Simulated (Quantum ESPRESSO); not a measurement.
# Collinear magnetic orders of CuS2 (Villamaninite) with Quantum ESPRESSO

Does CuS2 (Villamaninite) prefer parallel or opposed moments?

Calculated with Quantum ESPRESSO 7.5; LDA; plane waves with GBRV 1.5 LDA potentials, no spin-orbit coupling.

## 1. Starting point

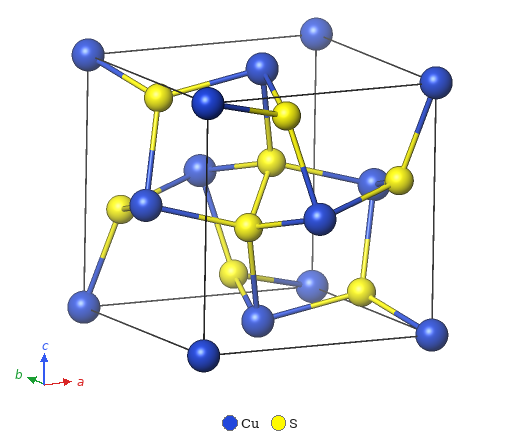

The starting structure, seen slightly off an axis (copper blue, sulfur yellow). Bonds to atoms that aren't drawn are left out. Some periodic images of atoms are drawn too.

Coordinates:

```cif
data_structure
_symmetry_space_group_name_H-M 'P 1'
_symmetry_Int_Tables_number 1
_cell_length_a 5.7891
_cell_length_b 5.7891
_cell_length_c 5.7891
_cell_angle_alpha 90.000
_cell_angle_beta 90.000
_cell_angle_gamma 90.000
_cell_volume 194.01
loop_
_atom_site_label
_atom_site_type_symbol
_atom_site_fract_x
_atom_site_fract_y
_atom_site_fract_z
_atom_site_occupancy
Cu1 Cu 0.00000 0.00000 0.00000 1
Cu2 Cu 0.50000 0.00000 0.50000 1
Cu3 Cu 0.50000 0.50000 0.00000 1
Cu4 Cu 0.00000 0.50000 0.50000 1
S5 S 0.39878 0.39878 0.39878 1
S6 S 0.10122 0.60122 0.89878 1
S7 S 0.89878 0.10122 0.60122 1
S8 S 0.60122 0.89878 0.10122 1
S9 S 0.60122 0.60122 0.60122 1
S10 S 0.89878 0.39878 0.10122 1
S11 S 0.10122 0.89878 0.39878 1
S12 S 0.39878 0.10122 0.89878 1
```

The cell comes from the Crystallography Open Database.

## 2. Run 1, typed as ferro ++++

The signs are those of the starting moments on the seeded atoms, the atoms that are given a moment.

pw.in

```
&CONTROL
  calculation = 'scf'
  prefix = 'pwscf'
  outdir = './tmp'
  pseudo_dir = './pseudo'
  disk_io = 'nowf'
/
&SYSTEM
  ibrav = 0
  nat = 12
  ntyp = 2
  ecutwfc = 40
  ecutrho = 280
  nbnd = 81
  occupations = 'smearing'
  smearing = 'fd'
  degauss = 0.00367493
  nspin = 2
  starting_magnetization(1) = 0.0526
  starting_magnetization(2) = 0
/
&ELECTRONS
  conv_thr = 2.4d-08
  electron_maxstep = 150
  mixing_beta = 0.3
/
ATOMIC_SPECIES
Cu     63.5460 cu_lda_v1.2.uspp.F.UPF
S      32.0600 s_lda_v1.4.uspp.F.UPF
CELL_PARAMETERS angstrom
   5.7891000000    0.0000000000    0.0000000000
   0.0000000000    5.7891000000    0.0000000000
   0.0000000000    0.0000000000    5.7891000000
ATOMIC_POSITIONS crystal
Cu      0.0000000000    0.0000000000    0.0000000000
Cu      0.5000000000    0.0000000000    0.5000000000
Cu      0.5000000000    0.5000000000    0.0000000000
Cu      0.0000000000    0.5000000000    0.5000000000
S       0.3987800000    0.3987800000    0.3987800000
S       0.1012200000    0.6012200000    0.8987800000
S       0.8987800000    0.1012200000    0.6012200000
S       0.6012200000    0.8987800000    0.1012200000
S       0.6012200000    0.6012200000    0.6012200000
S       0.8987800000    0.3987800000    0.1012200000
S       0.1012200000    0.8987800000    0.3987800000
S       0.3987800000    0.1012200000    0.8987800000
K_POINTS automatic
4 4 4 0 0 0
```

Launch:

```console
$ OMP_NUM_THREADS=1 mpirun -n 4 pw.x -nk 4 -in pw.in > pw.out
```

The log of the run:

```text
Program PWSCF v.7.5 starts

     Message from routine setup:
     using ibrav=0 with symmetry is DISCOURAGED, use correct ibrav instead

     K-points division:     npool     =       4
     Subspace diagonalization in iterative solution of the eigenvalue problem:

     G-vector sticks info
     --------------------
     sticks:   dense  smooth     PW     G-vecs:    dense   smooth      PW
     Sum        2669    1533    437               103383    44713    7075

     Using Slab Decomposition

     bravais-lattice index     =            0
     lattice parameter (alat)  =      10.9398  a.u.
     unit-cell volume          =    1309.2716 (a.u.)^3
     number of atoms/cell      =           12
     number of atomic types    =            2
     number of electrons       =       124.00
     number of Kohn-Sham states=           81
     kinetic-energy cutoff     =      40.0000  Ry
     charge density cutoff     =     280.0000  Ry
     scf convergence threshold =      2.4E-08
     mixing beta               =       0.3000
     number of iterations used =            8  plain     mixing
     Exchange-correlation=  SLA  PZ   NOGX NOGC
                           (   1   1   0   0   0   0   0)

     celldm(1)=  10.939814  celldm(2)=   0.000000  celldm(3)=   0.000000
     celldm(4)=   0.000000  celldm(5)=   0.000000  celldm(6)=   0.000000

     crystal axes: (cart. coord. in units of alat)
               a(1) = (   1.000000   0.000000   0.000000 )
               a(2) = (   0.000000   1.000000   0.000000 )
               a(3) = (   0.000000   0.000000   1.000000 )

     reciprocal axes: (cart. coord. in units 2 pi/alat)
               b(1) = (  1.000000  0.000000  0.000000 )
               b(2) = (  0.000000  1.000000  0.000000 )
               b(3) = (  0.000000  0.000000  1.000000 )

     PseudoPot. # 1 for Cu read from file:
     cu_lda_v1.2.uspp.F.UPF
     Pseudo is Ultrasoft + core correction, Zval = 19.0
     Generated by new atomic code, or converted to UPF format
     Using radial grid of  867 points,  6 beta functions with:
                l(1) =   0
                l(2) =   0
                l(3) =   1
                l(4) =   1
                l(5) =   2
                l(6) =   2
     Q(r) pseudized with  8 coefficients,  rinner =    1.150   1.150   1.150
                                                       1.150   1.150

     PseudoPot. # 2 for S  read from file:
     s_lda_v1.4.uspp.F.UPF
     Pseudo is Ultrasoft + core correction, Zval =  6.0
     Generated by new atomic code, or converted to UPF format
     Using radial grid of  907 points,  6 beta functions with:
                l(1) =   0
                l(2) =   0
                l(3) =   1
                l(4) =   1
                l(5) =   2
                l(6) =   2
     Q(r) pseudized with  8 coefficients,  rinner =    1.300   1.300   1.300
                                                       1.300   1.300

     atomic species   valence    mass     pseudopotential
     Cu               19.00    63.54600     Cu( 1.00)
     S                 6.00    32.06000     S ( 1.00)

     Starting magnetic structure
     atomic species   magnetization
     Cu              0.053
     S               0.000

     24 Sym. Ops., with inversion, found (18 have fractional translation)

   Cartesian axes

     site n.     atom                  positions (alat units)
         1        Cu     tau(   1) = (   0.0000000   0.0000000   0.0000000  )
         2        Cu     tau(   2) = (   0.5000000   0.0000000   0.5000000  )
         3        Cu     tau(   3) = (   0.5000000   0.5000000   0.0000000  )
         4        Cu     tau(   4) = (   0.0000000   0.5000000   0.5000000  )
         5        S      tau(   5) = (   0.3987800   0.3987800   0.3987800  )
         6        S      tau(   6) = (   0.1012200   0.6012200   0.8987800  )
         7        S      tau(   7) = (   0.8987800   0.1012200   0.6012200  )
         8        S      tau(   8) = (   0.6012200   0.8987800   0.1012200  )
         9        S      tau(   9) = (   0.6012200   0.6012200   0.6012200  )
        10        S      tau(  10) = (   0.8987800   0.3987800   0.1012200  )
        11        S      tau(  11) = (   0.1012200   0.8987800   0.3987800  )
        12        S      tau(  12) = (   0.3987800   0.1012200   0.8987800  )

     number of k points=    11  Fermi-Dirac smearing, width (Ry)=  0.0037
                       cart. coord. in units 2pi/alat
        k(    1) = (   0.0000000   0.0000000   0.0000000), wk =   0.0156250
        k(    2) = (   0.0000000   0.0000000   0.2500000), wk =   0.0937500
        k(    3) = (   0.0000000   0.0000000  -0.5000000), wk =   0.0468750
        k(    4) = (   0.0000000   0.2500000   0.2500000), wk =   0.1875000
        k(    5) = (   0.0000000   0.2500000  -0.5000000), wk =   0.0937500
        [... 6 further k-points ...]

     Dense  grid:   103383 G-vectors     FFT dimensions: (  60,  60,  60)

     Smooth grid:    44713 G-vectors     FFT dimensions: (  48,  48,  48)

     Generating pointlists ...
     new r_m :   0.1748 (alat units)  1.9120 (a.u.) for type    1
     new r_m :   0.1446 (alat units)  1.5823 (a.u.) for type    2

     Initial potential from superposition of free atoms

     starting charge     119.9997, renormalised to     124.0000
     Starting wfcs are   84 randomized atomic wfcs

     Self-consistent Calculation

     iteration #  1     ecut=    40.00 Ry     beta= 0.30
     Davidson diagonalization with overlap
     ethr =  1.00E-02,  avg # of iterations =  5.4

     total energy              =   -1806.36800856 Ry
     estimated scf accuracy    <       2.43349511 Ry

     total magnetization       =     2.15 Bohr mag/cell
     absolute magnetization    =     2.45 Bohr mag/cell

     iteration #  2     ecut=    40.00 Ry     beta= 0.30
     Davidson diagonalization with overlap
     ethr =  1.96E-03,  avg # of iterations =  2.9

     total energy              =   -1806.95120057 Ry
     estimated scf accuracy    <       1.15508442 Ry

     total magnetization       =     0.53 Bohr mag/cell
     absolute magnetization    =     0.63 Bohr mag/cell

     iteration #  3     ecut=    40.00 Ry     beta= 0.30
     Davidson diagonalization with overlap
     ethr =  9.32E-04,  avg # of iterations =  2.2

     total energy              =   -1807.01133847 Ry
     estimated scf accuracy    <       0.16338612 Ry

     total magnetization       =     0.79 Bohr mag/cell
     absolute magnetization    =     0.89 Bohr mag/cell

     [... further iterations left out ...]

     iteration # 20     ecut=    40.00 Ry     beta= 0.30
     Davidson diagonalization with overlap
     ethr =  4.65E-09,  avg # of iterations =  4.1

     total energy              =   -1807.06408729 Ry
     estimated scf accuracy    <       0.00003788 Ry

     total magnetization       =     0.00 Bohr mag/cell
     absolute magnetization    =     0.00 Bohr mag/cell

     iteration # 21     ecut=    40.00 Ry     beta= 0.30
     Davidson diagonalization with overlap
     ethr =  4.65E-09,  avg # of iterations =  4.0

     total energy              =   -1807.06409365 Ry
     estimated scf accuracy    <       0.00000234 Ry

     total magnetization       =     0.00 Bohr mag/cell
     absolute magnetization    =     0.00 Bohr mag/cell

     iteration # 22     ecut=    40.00 Ry     beta= 0.30
     Davidson diagonalization with overlap
     ethr =  1.89E-09,  avg # of iterations =  1.9

     total energy              =   -1807.06409400 Ry
     estimated scf accuracy    <       0.00000022 Ry

     total magnetization       =    -0.00 Bohr mag/cell
     absolute magnetization    =     0.00 Bohr mag/cell

     iteration # 23     ecut=    40.00 Ry     beta= 0.30
     Davidson diagonalization with overlap
     ethr =  1.77E-10,  avg # of iterations =  4.0

     Magnetic moment per site  (integrated on atomic sphere of radius R)
     atom   1 (R=0.175)  charge= 17.5298  magn=  0.0000
     atom   2 (R=0.175)  charge= 17.5298  magn=  0.0000
     atom   3 (R=0.175)  charge= 17.5298  magn=  0.0000
     atom   4 (R=0.175)  charge= 17.5298  magn=  0.0000
     atom   5 (R=0.145)  charge=  2.9564  magn=  0.0000
     atom   6 (R=0.145)  charge=  2.9564  magn=  0.0000
     atom   7 (R=0.145)  charge=  2.9564  magn=  0.0000
     atom   8 (R=0.145)  charge=  2.9564  magn=  0.0000
     atom   9 (R=0.145)  charge=  2.9564  magn=  0.0000
     atom  10 (R=0.145)  charge=  2.9564  magn=  0.0000
     atom  11 (R=0.145)  charge=  2.9564  magn=  0.0000
     atom  12 (R=0.145)  charge=  2.9564  magn=  0.0000

     End of self-consistent calculation

     [... lines left out ...]
     the Fermi energy is     9.3234 ev

!    total energy              =   -1807.06409405 Ry
     estimated scf accuracy    <       0.00000002 Ry
     smearing contrib. (-TS)   =      -0.00322937 Ry
     internal energy E=F+TS    =   -1807.06086468 Ry

     The total energy is F=E-TS. E is the sum of the following terms:
     one-electron contribution =   -1487.92049767 Ry
     hartree contribution      =     799.37467871 Ry
     xc contribution           =    -220.20405124 Ry
     ewald contribution        =    -898.31099448 Ry

     total magnetization       =     0.00 Bohr mag/cell
     absolute magnetization    =     0.00 Bohr mag/cell

     convergence has been achieved in  23 iterations

=------------------------------------------------------------------------------=
   JOB DONE.
=------------------------------------------------------------------------------=
```

Run time: 2.8 min. Hardware: 4 MPI ranks of Arm Neoverse V1, shared host; peak memory 0.94 GiB; 11 min of CPU time.

The spin moment in the atom's sphere vanishes on all atoms.

This step gave:

```
smearing term TS       : 0.04394 eV
magnetization          : 0 μB
absolute magnetization : 0 μB
final state            : non-magnetic
```

[end of part 1 of 2]

[Logs and program files are shortened in this print: banners, set-up blocks, solver, clock and traceback lines can be left out without a mark of their own.]

[Logs are printed without paths, hosts, clocks, repeated set-up lines and the standing remarks that a program may print on its own settings, such as how far it seeks lower states.]

[Hosts, paths, dates, database ids (printed as entryN), source tags and the programs' standing remarks are cut or masked in the printed files.]

[Where a cell is said to come from a database of computed structures, the database is the Materials Project.]
